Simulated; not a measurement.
# MnI2: further runs on the relaxed cell

The task, for MnI2: see how the gap depends on the functional.

The COD entry's cell or inner coordinates are ideal or old and differ from later refinements, so a difference from it is no clean test against experiment.

Program: an electronic-structure code. Level of theory: DFT PBE+D3(BJ), scalar-relativistic, plane waves, PAW. These are calculated values, not measurements.

1 further run of the same task is left out (it didn't finish).

### 1 The system as given

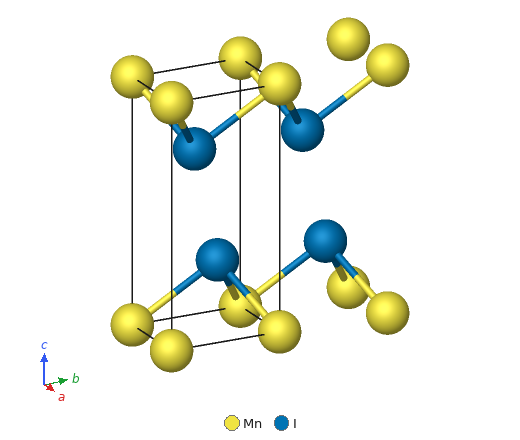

Start, viewed slightly off an axis; manganese yellow, iodine blue. 1×2×1 cells are drawn. Atoms on the faces are drawn again on the opposite ones.

As a file:

```xyz
3
Lattice="4.0740 0.0000 0.0000 -2.0370 3.5282 0.0000 0.0000 0.0000 6.7287" Properties=species:S:1:pos:R:3 pbc="T T T"
Mn    0.0000    0.0000    0.0000
I     0.0000    2.3521    1.6579
I     2.0370    1.1761    5.0708
```

It is the result of an earlier relaxation at this level (volume 32.24 Å³/atom; gap on the mesh: 0.94 eV, site moments up to 4.4 μB).

### 2 The same geometry with r2SCAN

File input.yaml:

```yaml
crystal:
  lattice:
    - [4.0739893985, 0.0, 0.0]
    - [-2.0369946992, 3.5281783138, 0.0]
    - [0.0, 0.0, 6.728726259]
  atoms:
    - { symbol: Mn, position: [0.0, 0.0, 0.0], spin: 4.0 }
    - { symbol: I, position: [0.3333333333, 0.6666666667, 0.2463964513] }
    - { symbol: I, position: [0.6666666667, 0.3333333333, 0.7536035487] }
basis:
  ecutwfc: 500
kpoints:
  mp_grid: { grid: [9, 9, 4] }
  band_path:
    path:
      - [[0.0, 0.0, 0.0], [0.5, 0.0, 0.0], [0.33333333, 0.33333333, 0.0], [0.0, 0.0, 0.0], [0.0, 0.0, 0.5], [0.5, 0.0, 0.5], [0.33333333, 0.33333333, 0.5], [0.0, 0.0, 0.5]]
      - [[0.5, 0.0, 0.5], [0.5, 0.0, 0.0]]
      - [[0.33333333, 0.33333333, 0.5], [0.33333333, 0.33333333, 0.0]]
    npoints: 14
hamiltonian:
  xc: r2scan
scf:
  occupations: { method: gaussian, width: 0.02 }
  n_extra_bands: 7
output:
  forces: true
  stress: true
  eigenvalues: true
  populations: true
  dos: { projected: true, de: 0.02, nscf_kmesh: { grid: [14, 14, 6] } }
  bader: true
  write_density: true
  write_potential: true
  elf: true
  volumetric_format: npy
magnetization:
  spin_polarized: true
```

Command:

```
dft run input.yaml --threads 1 --pin off --max-ram 2560MiB --backend cpu --events-out ev --progress --plain --runs-dir out
```

The program printed:

```text
Warning: RAYON_NUM_THREADS=1 ignored (pool sized by the plan → 1); use --threads N
scf.n_extra_bands = 7 over 25 filled bands (N_el = 49.0): the run solves 32 bands
Engine: dft, aarch64-unknown-linux-gnu
Pseudopotentials: kind: paw
Pseudopotential: Mn, paw, valence charge 15, recommended cutoff 500 eV (meta_gga), Mn.paw
Pseudopotential: I, paw, valence charge 17, recommended cutoff 500 eV (meta_gga), I.paw
Functional definition: r2SCAN
  parameter k0 = 0.174
  parameter k1 = 0.065
  parameter a1 = 4.9479
  exchange = r2scan_x(k0 = k0, k1 = k1, a1 = a1)
  correlation = r2scan_c
Crystal: 3 atoms, lattice volume = 96.717 Å³
Basis set: ecut = 500 eV, 2467 PW (Γ), exchange–correlation on 120×120×200 points (64 copies of the dense FFT grid, shifted against one another)
Bands: 32, of which v1, the nominal top of the filled ones, is band 25 counted from 1 (24 counted from 0)
Symmetry: 12 space group operations
Space group: P-3m1 (ITA 164), of the structure as read, at distance tolerance 4.6e-5 Å
Magnetic group: BNS 164.85 (UNI 1315), of the structure as read, at distance tolerance 4.6e-5 Å
k-points: 43 of 324
Non-local potential: Mn, projectors of the file, l = 0: 3, l = 1: 2, l = 2: 3, l = 3: 1
Non-local potential: I, projectors of the file, l = 0: 2, l = 1: 2, l = 2: 2, l = 3: 2
PAW form: soft (Blöchl's): semilocal exchange-correlation on the pseudo side does not see the compensation charge
PAW frozen core: Mn, regenerated for the run's functional (the file was generated under x = pbe(κ = 0.804, μ = 0.2195149727645171), c = pbe(β = 0.06672455060314922))
PAW frozen core: I, regenerated for the run's functional (the file was generated under x = pbe(κ = 0.804, μ = 0.2195149727645171), c = pbe(β = 0.06672455060314922))
PAW one-centre angular grid: Mn, 590 points (default); XC on 160 Gauss nodes
PAW one-centre angular grid: I, 590 points (default); XC on 160 Gauss nodes
Initial density: superposition of atomic densities (chi_scale 0.1, normalization cell, long waves kept (reshape's long-wave potential 0.12 eV rms))
Starting moments: Σ|m| = 4 μB on 1 of 3 sites
Initial wavefunctions: pseudopotential atomic-orbital guess
Functional: x = r2scan, c = r2scan; τ floored in thin density (d = 2e-4 eV/Å³)
SCF iter   1: F=—  HF=-18963.015475 eV  |F-HF|=—  |Δ(HF+E_count)|=         —  Δρ=6.83e-2 (↑6.83e-2 ↓2.37e-2)  dr2=1.10e1  dr2_τ=1.92e-2  dr2_m=7.08e-1  M=4.885 μB ∫|m|=4.886 μB  β_m=1.00  ethr=3.10e-3  ⟨swp⟩=8.3  Hψ=12755  notcnv=0
Mixer restart at iter 1: flushing history
preconditioner: auto → Kerker (q_TF=auto, 2.436 Å⁻¹)  [metal: Δε(μ)=0.008 eV  Ē_g=9.182 eV  σ=0.020 eV  W_gap=0.22  n_scr=22 (ndim 8)  ℏωp=17.3 eV  f_vac=0.068  D(μ)=4.08/eV (n_scr^D=34)]
spin=Collinear: Kerker preconditioning applied to the charge; magnetization (m = ρ↑ − ρ↓) channel mixes plain (no charge-response kernel on spin).
SCF iter   2: F=—  HF=-18962.503995 eV  |F-HF|=—  |Δ(HF+E_count)|=   5.11e-1  Δρ=2.21e-2 (↑2.21e-2 ↓1.97e-2)  dr2=3.91e0  dr2_τ=1.49e-2  dr2_m=5.51e-3  M=5.000 μB ∫|m|=5.003 μB  β_m=1.00  ethr=3.10e-3  ⟨swp⟩=3.5  Hψ=6294  notcnv=0  defer=257  κ⁻¹=1.0e0(r=1)
preconditioner: auto → Resta (q_TF=auto, 2.436 Å⁻¹)  ε∞=4.4  [insulator: Δε(μ)=0.563 eV  Ē_g=9.404 eV  σ=0.020 eV  W_gap=1.00  n_scr=22 (ndim 8)  ℏωp=17.3 eV  f_vac=0.063  D(μ)=0.00/eV (n_scr^D=0)  ε∞_Penn≈4.4]
spin=Collinear: Resta preconditioning applied to the charge; magnetization (m = ρ↑ − ρ↓) channel mixes plain (no charge-response kernel on spin).
SCF iter   3: F=—  HF=-18962.388855 eV  |F-HF|=—  |Δ(HF+E_count)|=   1.15e-1  Δρ=8.46e-3 (↑8.46e-3 ↓6.83e-3)  dr2=5.00e-1  dr2_τ=1.85e-3  dr2_m=5.31e-3  M=5.000 μB ∫|m|=5.014 μB  β_m=1.00  ethr=3.10e-3  ⟨swp⟩=3.3  Hψ=4693  notcnv=0  defer=252  κ⁻¹=6.7e-2(r=2)
SCF iter   4: F=—  HF=-18962.395967 eV  |F-HF|=—  |Δ(HF+E_count)|=   7.11e-3  Δρ=6.73e-3 (↑3.42e-3 ↓6.73e-3)  dr2=6.75e-2  dr2_τ=1.91e-3  dr2_m=5.78e-3  M=5.000 μB ∫|m|=5.009 μB  β_m=1.00  ethr=1.02e-3  ⟨swp⟩=3.1  Hψ=5548  notcnv=0  defer=248  κ⁻¹=6.1e-3(r=3)
SCF iter   5: F=—  HF=-18962.442732 eV  |F-HF|=—  |Δ(HF+E_count)|=         —  Δρ=1.55e-3 (↑1.55e-3 ↓1.42e-3)  dr2=1.01e-2  dr2_τ=4.74e-5  dr2_m=2.52e-4  M=5.000 μB ∫|m|=5.005 μB  β_m=1.00  ethr=1.38e-4  ⟨swp⟩=3.0  Hψ=5189  notcnv=0  defer=246
Mixer restart at iter 5: flushing history
SCF iter   6: F=—  HF=-18962.462178 eV  |F-HF|=—  |Δ(HF+E_count)|=   1.94e-2  Δρ=1.46e-3 (↑1.13e-3 ↓1.46e-3)  dr2=6.91e-3  dr2_τ=3.64e-5  dr2_m=5.69e-5  M=5.000 μB ∫|m|=5.005 μB  β_m=1.00  ethr=2.07e-5  ⟨swp⟩=2.0  Hψ=3064  notcnv=0  defer=246  κ⁻¹=1.0e0(r=1)
SCF iter   7: F=—  HF=-18962.476437 eV  |F-HF|=—  |Δ(HF+E_count)|=   1.43e-2  Δρ=1.21e-3 (↑8.82e-4 ↓1.21e-3)  dr2=4.75e-3  dr2_τ=2.84e-5  dr2_m=4.76e-5  M=5.000 μB ∫|m|=5.005 μB  β_m=1.00  ethr=1.41e-5  ⟨swp⟩=2.0  Hψ=3216  notcnv=0  defer=246  κ⁻¹=9.7e-2(r=2)
SCF iter   8: F=—  HF=-18962.488242 eV  |F-HF|=—  |Δ(HF+E_count)|=   1.18e-2  Δρ=4.49e-4 (↑4.10e-4 ↓4.49e-4)  dr2=1.21e-3  dr2_τ=2.84e-6  dr2_m=8.27e-6  M=5.000 μB ∫|m|=5.005 μB  β_m=1.00  ethr=9.70e-6  ⟨swp⟩=2.1  Hψ=5195  notcnv=0  defer=246  κ⁻¹=2.6e-2(r=3)
SCF iter   9: F=—  HF=-18962.488743 eV  |F-HF|=—  |Δ(HF+E_count)|=   5.01e-4  Δρ=2.89e-4 (↑2.23e-4 ↓2.89e-4)  dr2=2.04e-4  dr2_τ=4.62e-6  dr2_m=3.10e-6  M=5.000 μB ∫|m|=5.005 μB  β_m=1.00  ethr=2.47e-6  ⟨swp⟩=2.1  Hψ=4122  notcnv=0  defer=246  κ⁻¹=9.4e-3(r=4)
SCF iter  10: F=—  HF=-18962.488668 eV  |F-HF|=—  |Δ(HF+E_count)|=   7.51e-5  Δρ=9.73e-5 (↑7.77e-5 ↓9.73e-5)  dr2=2.08e-5  dr2_τ=2.32e-7  dr2_m=3.93e-7  M=5.000 μB ∫|m|=5.005 μB  β_m=1.00  ethr=4.16e-7  ⟨swp⟩=2.0  Hψ=5085  notcnv=0  defer=246  κ⁻¹=8.5e-4(r=5)
SCF iter  11: F=—  HF=-18962.488828 eV  |F-HF|=—  |Δ(HF+E_count)|=   1.60e-4  Δρ=5.59e-5 (↑5.59e-5 ↓5.04e-5)  dr2=1.08e-5  dr2_τ=6.71e-8  dr2_m=1.11e-7  M=5.000 μB ∫|m|=5.005 μB  β_m=1.00  ethr=4.24e-8  ⟨swp⟩=2.0  Hψ=4121  notcnv=0  defer=246  κ⁻¹=2.8e-4(r=6)
SCF iter  12: F=—  HF=-18962.488900 eV  |F-HF|=—  |Δ(HF+E_count)|=   7.21e-5  Δρ=2.77e-5 (↑1.95e-5 ↓2.77e-5)  dr2=2.38e-6  dr2_τ=1.09e-8  dr2_m=4.73e-8  M=5.000 μB ∫|m|=5.005 μB  β_m=1.00  ethr=2.19e-8  ⟨swp⟩=2.0  Hψ=4859  notcnv=0  defer=246  κ⁻¹=1.2e-4(r=7)
SCF iter  13: F=—  HF=-18962.488908 eV  |F-HF|=—  |Δ(HF+E_count)|=   7.98e-6  Δρ=1.10e-5 (↑1.09e-5 ↓1.10e-5)  dr2=6.15e-7  dr2_τ=2.79e-9  dr2_m=2.06e-9  M=5.000 μB ∫|m|=5.005 μB  β_m=1.00  ethr=4.85e-9  ⟨swp⟩=2.0  Hψ=4854  notcnv=0  defer=246  κ⁻¹=2.3e-5(r=8)
SCF iter  14: F=—  HF=-18962.488909 eV  |F-HF|=—  |Δ(HF+E_count)|=   8.88e-7  Δρ=6.81e-6 (↑6.81e-6 ↓4.40e-6)  dr2=7.51e-8  dr2_τ=6.27e-10  dr2_m=7.17e-9  M=5.000 μB ∫|m|=5.005 μB  β_m=1.00  ethr=1.25e-9  ⟨swp⟩=2.0  Hψ=4859  notcnv=0  defer=246  κ⁻¹=5.3e-6(r=8)
SCF iter  15: F=—  HF=-18962.488909 eV  |F-HF|=—  |Δ(HF+E_count)|=   5.46e-8  Δρ=3.25e-6 (↑3.10e-6 ↓3.25e-6)  dr2=2.71e-8  dr2_τ=3.47e-10  dr2_m=9.83e-11  M=5.000 μB ∫|m|=5.005 μB  β_m=1.00  ethr=1.53e-10  ⟨swp⟩=2.0  Hψ=4147  notcnv=0  defer=246  κ⁻¹=2.2e-6(r=8)
SCF iter  16: F=—  HF=-18962.488909 eV  |F-HF|=—  |Δ(HF+E_count)|=   1.58e-7  Δρ=1.65e-6 (↑1.39e-6 ↓1.65e-6)  dr2=7.54e-9  dr2_τ=8.07e-11  dr2_m=1.07e-10  M=5.000 μB ∫|m|=5.005 μB  β_m=1.00  ethr=5.53e-11  ⟨swp⟩=2.5  Hψ=3823  notcnv=0  defer=246  κ⁻¹=2.5e-6(r=8)
SCF iter  17: F=-18962.488910 eV  HF=-18962.488910 eV  |F-HF|=1.77e-9  |Δ(HF+E_count)|=   5.16e-8  Δρ=5.38e-7 (↑5.04e-7 ↓5.38e-7)  dr2=7.58e-10  dr2_τ=4.76e-12  dr2_m=1.61e-11  M=5.000 μB ∫|m|=5.005 μB  ethr=1.54e-11  ⟨swp⟩=14.6  Hψ=20553  notcnv=0
SCF 1 converged in 17 iterations: F = -18962.488910 eV  dr2 = 7.58e-10
this state was not tested for a lower state beside it, because the mixer in use, unlike msr1, does not test its closes by its own steps (another_mixer; see scf.mixing.algorithm and scf.lower_state_search)
NSCF: frozen V_eff on 129 k-points
NSCF: frozen V_eff on 128 k-points
SCF converged after 17 iterations
Magnetization: 5.0000 μB (27.0000 up, 22.0000 down)
Absolute magnetization: 5.0043 μB (∫|ρ↑−ρ↓|, with the PAW one-centre terms)
Spin contamination: 0.0122 ħ² per cell (⟨S²⟩ above its minimum at these occupations)
Per-site moments (μB) at R_I (Å): [(4.5390525984689605, 1.1870549745288603), (0.08917836948350649, 1.1870549745288603), (0.08917836948350624, 1.1870549745288603)]
Free energy (F): -18962.488910 eV
Harris-Foulkes:  -18962.488910 eV  (|F-HF|=1.77e-9)
Internal energy: -18962.488910 eV  (E = F + TS)
E sigma→0 (E₀):  -18962.488910 eV
Fermi energy:    7.928949 eV
--- Per-component energies (eV) ---
  E_band       = -1123.851016
  E_kinetic    = 676.274909
  E_local      = -6766.169912  (includes V_loc(G=0)·N_el)
  E_nonlocal   = 75.622175
  E_hartree    = 3241.934418
  E_xc         = -348.291407
  E_vxc        = -435.473916  (∫ρ·V_xc dr)
  E_paw        = -10997.397285  (= ΣΔE_a)
  E_vpaw       = -1184.773414  (= ΣTr[D̂ρ^β])
  E_aug_tail   = -0.000064  (compensation charges beyond the density's cutoff)
  E_vtau       = 26.800541  (kinetic-family band-sum trace: ∫τ·v_τ [+ j·A + Jᵃ·Aᵃ] dr)
  E_ewald      = -4844.324807
  E_core_change = -0.136937  (= ΣΔE_core)
  E_smearing   = -0.000000  (= −TS)
  E_closure    = -0.000000  (closes the sum)
  Σ components = -18962.488910   (vs F -18962.488910, Δ=0.00e0)
--- Forces (eV/Å), atoms counted from 1 ---
  atom   1  Mn    -0.00000000     0.00000000     0.00000000
  atom   2  I     -0.00000000    -0.00000000     0.04787075
  atom   3  I      0.00000000     0.00000000    -0.04787075
  max |Σ_I F_I| component: 2.31e-18 eV/Å
--- Stress (GPa, compression-positive) ---
        1.975883      -0.000000       0.000000
       -0.000000       1.975883      -0.000000
        0.000000      -0.000000       1.753839
  P = ⅓ Tr σ = 1.9019 GPa (19.019 kbar)
--- Band table (eV; the first three rows and the last of 86) ---
  k-point 0 ↑: bands = ["-78.0526", "-45.5453", "-45.5453", "-45.5369", "-38.4903", "-38.4903", "-38.4900", "-38.4900", "-38.4811", "-38.4811", "-38.4801", "-38.4801", "-38.4759", "-38.4754", "-6.6026", "-5.7274", "1.9191", "3.1061", "3.1061", "3.8798", "3.8798", "4.1785", "6.0817", "6.0817", "6.1324", "6.8270", "6.8270", "10.5892", "11.5714", "13.6132", "13.6132", "15.3730"]
  k-point 1 ↑: bands = ["-78.0526", "-45.5453", "-45.5453", "-45.5369", "-38.4902", "-38.4902", "-38.4901", "-38.4901", "-38.4810", "-38.4810", "-38.4802", "-38.4802", "-38.4758", "-38.4755", "-6.5196", "-5.8460", "2.2497", "3.1129", "3.1129", "3.8793", "3.8793", "4.2023", "5.4285", "6.0082", "6.0082", "6.9093", "6.9093", "11.2110", "11.6619", "13.5013", "13.5013", "15.2225"]
  k-point 2 ↑: bands = ["-78.0526", "-45.5453", "-45.5453", "-45.5369", "-38.4902", "-38.4902", "-38.4902", "-38.4902", "-38.4809", "-38.4809", "-38.4803", "-38.4803", "-38.4757", "-38.4756", "-6.3935", "-6.0067", "2.7086", "3.1198", "3.1198", "3.8789", "3.8789", "4.4183", "4.4818", "5.9454", "5.9454", "6.9810", "6.9810", "11.7402", "11.8054", "13.3993", "13.3993", "15.1540"]
  k-point 42 ↓: bands = ["-71.7777", "-39.2968", "-39.2968", "-39.2827", "-38.4667", "-38.4659", "-38.4659", "-38.4645", "-38.4581", "-38.4571", "-38.4571", "-38.4570", "-38.4515", "-38.4515", "-5.4079", "-5.4079", "3.0733", "3.1869", "3.1869", "3.8480", "5.2141", "5.2141", "9.5741", "9.7008", "9.7008", "10.3252", "10.3252", "13.0021", "13.1857", "13.1857", "14.2405", "15.9892"]
--- Löwdin populations: 3 sites ---
  site symbol       q [e]    m [muB]
     0     Mn     13.9396     4.6782
     1      I     17.4351     0.1482
     2      I     17.4351     0.1482
  spilling = 0.003883 (of n_electrons = 49.000000)
--- Bader charges: 3 sites ---
  site symbol  charge [e]  shift [e]    m [muB]
     0     Mn      1.1738     0.0009     4.6210
     1      I     -0.5869     0.0004     0.1895
     2      I     -0.5869     0.0004     0.1895
  estimated error of the sums over rays = 3.3e-4 e
```

Wall time 2.4 min (1 thread of Arm Neoverse V2, shared host); peak memory 0.8 GiB.

By site:

```tsv
atom	moment in the atom's sphere (μB)	Löwdin electrons	Bader charge (e)	Bader volume (Å³)
Mn1	4.54	13.94	+1.17	13.1
I2	0.09	17.44	-0.59	41.8
I3	0.09	17.44	-0.59	41.8
```

The Löwdin counts miss 0.19 of the 49 electrons, which the atomic orbitals do not span, so they are no charges.

bands.tsv at the labelled points (eV, zero at the valence-band top; the bands nearest the gap):

```
point  band 21 dn  band 22 dn  band 26 up  band 27 up  band 23 dn  band 24 dn  band 25 dn  band 26 dn
    Γ       -0.75       -0.72       -0.15       -0.15        2.31        2.31        2.41        3.24
    M       -2.15       -1.78       -0.73       -0.17        1.88        2.79        2.81        3.34
    K       -2.40       -2.40       -1.19       -1.19        2.53        2.78        2.78        3.09
    Γ       -0.75       -0.72       -0.15       -0.15        2.31        2.31        2.41        3.24
    A       -0.89       -0.89        0.00        0.00        2.30        2.30        2.47        3.37
    L       -1.94       -1.89       -0.49       -0.49        1.90        2.77        2.84        3.27
    H       -1.77       -1.77       -0.43       -0.43        2.59        2.72        2.72        3.34
    A       -0.89       -0.89        0.00        0.00        2.30        2.30        2.47        3.37
    L       -1.94       -1.89       -0.49       -0.49        1.90        2.77        2.84        3.27
    M       -2.15       -1.78       -0.73       -0.17        1.88        2.79        2.81        3.34
    H       -1.77       -1.77       -0.43       -0.43        2.59        2.72        2.72        3.34
    K       -2.40       -2.40       -1.19       -1.19        2.53        2.78        2.78        3.09
```

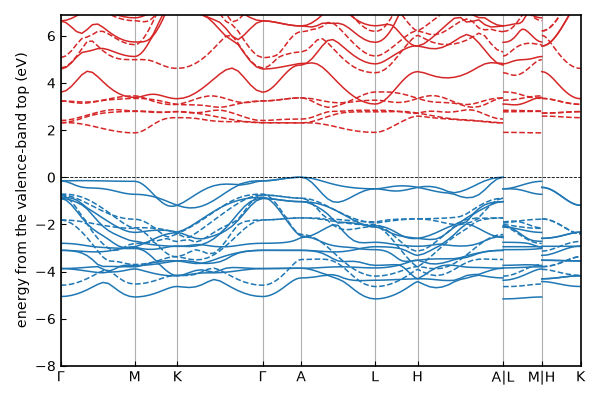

Bands along the path; filled bands blue, empty bands red. Spin down is dashed. Deeper bands lie below the window drawn.

Counts of states by energy window (eV from the valence-band top), total and by projection:

```
from  to  total  Mn 4s  Mn 3d  I 5p
  -5  -4   2.59   0.26   0.51  1.74
  -4  -3   4.50   0.08   2.29  2.06
  -3  -2   4.88   0.06   1.72  3.01
  -2  -1   2.97   0.01   0.34  2.56
  -1   0   1.97   0.00   0.45  1.50
   0   1   0.00   0.00   0.00  0.00
   1   2   0.10   0.00   0.08  0.00
   2   3   2.93   0.03   2.67  0.08
   3   4   2.53   0.30   1.61  0.41
   4   5   0.82   0.36   0.02  0.16
   5   6   1.77   0.32   0.02  0.13
   6   7   2.74   0.13   0.03  0.07
```

Below -5 eV lie 32 or so more states.

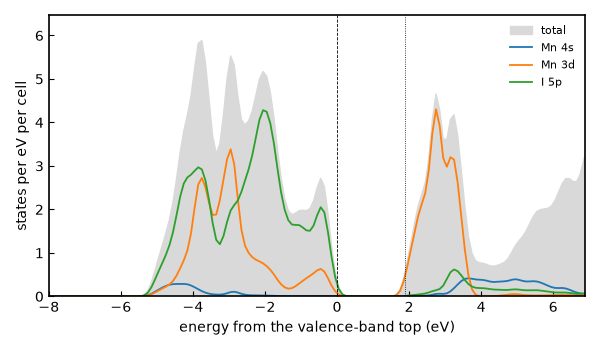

Total and projected density of states, smoothed over about 0.40 eV. The dotted line marks the lowest empty level found on the path.

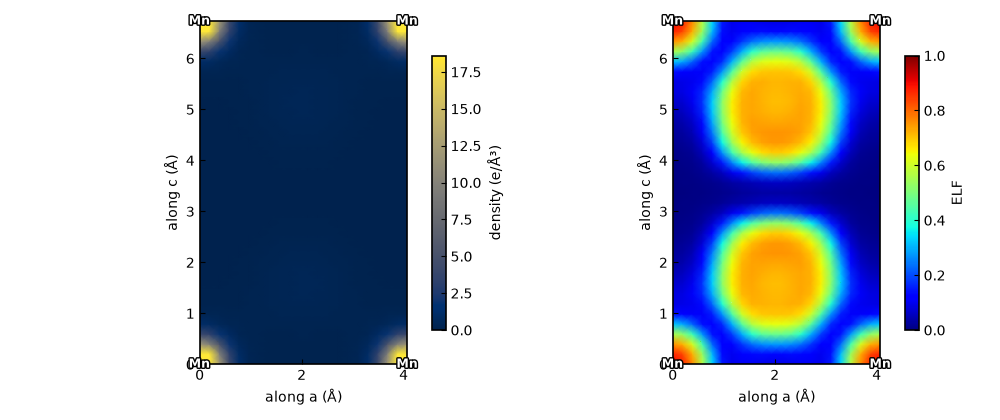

Density (left) and ELF (right) in a lattice plane of the grid's cell (edges 4.07 and 6.73 Å, at 0.000 of the third edge), which holds Mn. Only atoms in the plane are labelled; the density scale stops at 18.61 e/Å³. Both are smooth fields of the valence electrons: close to the nuclei they are not physical.

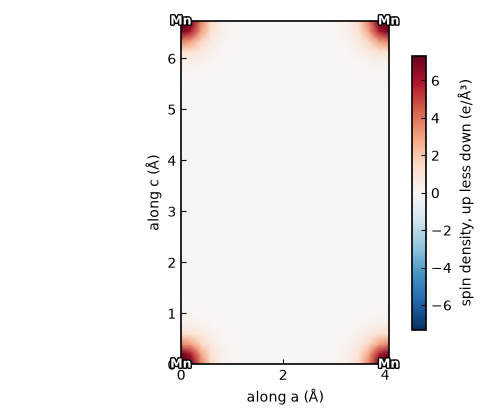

Spin density in a lattice plane of the grid's cell (edges 4.07 and 6.73 Å, at 0.000 of the third edge), which holds Mn.

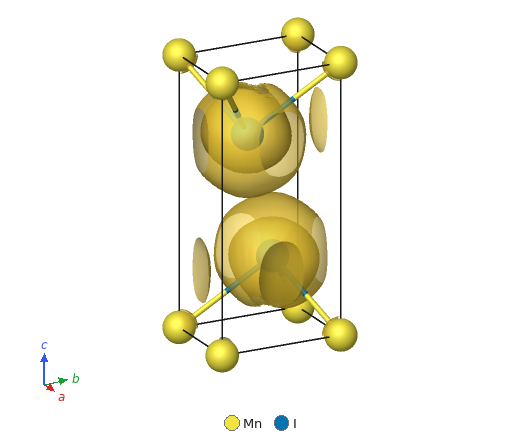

Surface of ELF = 0.70, drawn in one cell.

The highest ELF values outside the cores: 0.82 beside I, off the lines to its neighbours, 1.3 Å from I; 0.76 on the I–Mn line, 1.3 Å from I.

### 3 Band edges anywhere in the zone (r2SCAN)

File input.yaml:

```yaml
crystal:
  lattice:
    - [4.0739893985, 0.0, 0.0]
    - [-2.0369946992, 3.5281783138, 0.0]
    - [0.0, 0.0, 6.728726259]
  atoms:
    - { symbol: Mn, position: [0.0, 0.0, 0.0], spin: 4.0 }
    - { symbol: I, position: [0.3333333333, 0.6666666667, 0.2463964513] }
    - { symbol: I, position: [0.6666666667, 0.3333333333, 0.7536035487] }
basis:
  ecutwfc: 500
kpoints:
  mp_grid: { grid: [9, 9, 4] }
  band_path: { path: [VBM, CBM], npoints: 2 }
hamiltonian:
  xc: r2scan
scf:
  occupations: { method: gaussian, width: 0.02 }
output:
  forces: false
  stress: false
  eigenvalues: true
  populations: true
magnetization:
  spin_polarized: true
checkpoint:
  read: start.run
  write: ck
  compress: false
  write_wavefunctions: false
  write_every: 100000
```

Command:

```
dft run input.yaml --threads 1 --pin off --max-ram 2560MiB --backend cpu --events-out ev --progress --plain --runs-dir out
```

The program printed, cut to the lines that bear on the results:

```text
Warning: RAYON_NUM_THREADS=1 ignored (pool sized by the plan → 1); use --threads N
[...]
[... 4 set-up lines as earlier in the session ...]
[...]
Crystal: 3 atoms, lattice volume = 96.717 Å³
[...]
Per-site moments (μB) at R_I (Å): [(4.539053541636164, 1.1870549745288603), (0.0891785527383955, 1.1870549745288603), (0.08917855273839552, 1.1870549745288603)]
Free energy (F): -18962.488910 eV
[...]
E sigma→0 (E₀):  -18962.488910 eV
Fermi energy:    7.928949 eV
[...]
--- Band table (eV; the first three rows and the last of 86) ---
[...]
--- Löwdin populations: 3 sites ---
  site symbol       q [e]    m [muB]
     0     Mn     13.9396     4.6782
     1      I     17.4351     0.1482
     2      I     17.4351     0.1482
  spilling = 0.003883 (of n_electrons = 49.000000)
```

It took 65 s on 1 thread of Arm Neoverse V2, shared host; peak memory 0.65 GiB.

start.run is the saved state of the run that this one goes on from.

(Continued in part 2 of 3.)
